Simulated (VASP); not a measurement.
# Band structure of MgF₂

Sellaite (MgF₂) in the tetragonal space group P4₂/mnm; a = 4.625 Å and c = 3.052 Å. The plot shows bands taken from an LDA calculation by VASP (5 × 5 × 8 k-points). Zero is the top of the valence band.

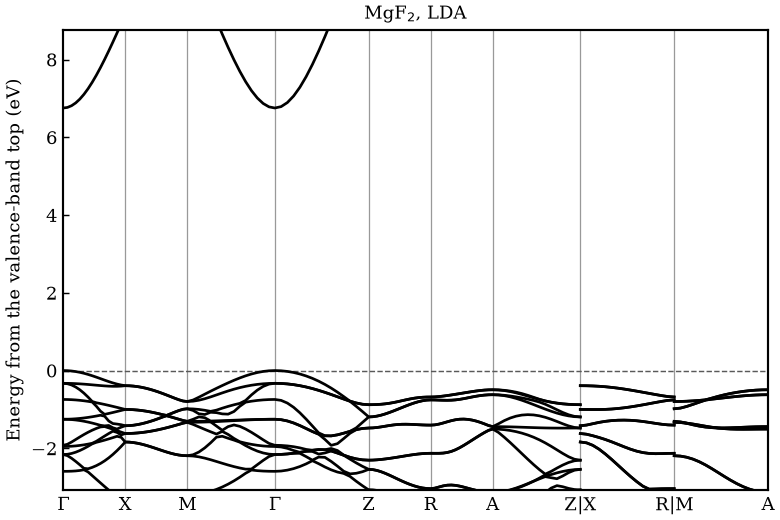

Both band edges lie at Γ on this path. The gap is 6.75 eV and direct on this path, to within 0.01 eV. Gaps from LDA tend to fall short of measured ones, often by a third or more.

| point | highest filled (eV) | lowest empty (eV) | difference (eV) |
| --- | --- | --- | --- |
| Γ | 0.00 | 6.75 | 6.75 |
| X | −0.39 | 9.16 | 9.55 |
| M | −0.80 | 10.86 | 11.66 |
| Z | −0.88 | 11.47 | 12.35 |
| R | −0.68 | 12.35 | 13.03 |
| A | −0.49 | 12.89 | 13.38 |

Some of these levels lie outside the frame of the plot.

Run time: 17 s on 4 MPI ranks of AMD EPYC 9R45 (Zen 5), shared host (VASP, SCF and bands, LDA, MgF2, 6 atoms, k-mesh 5×5×8, cutoff 520 eV).
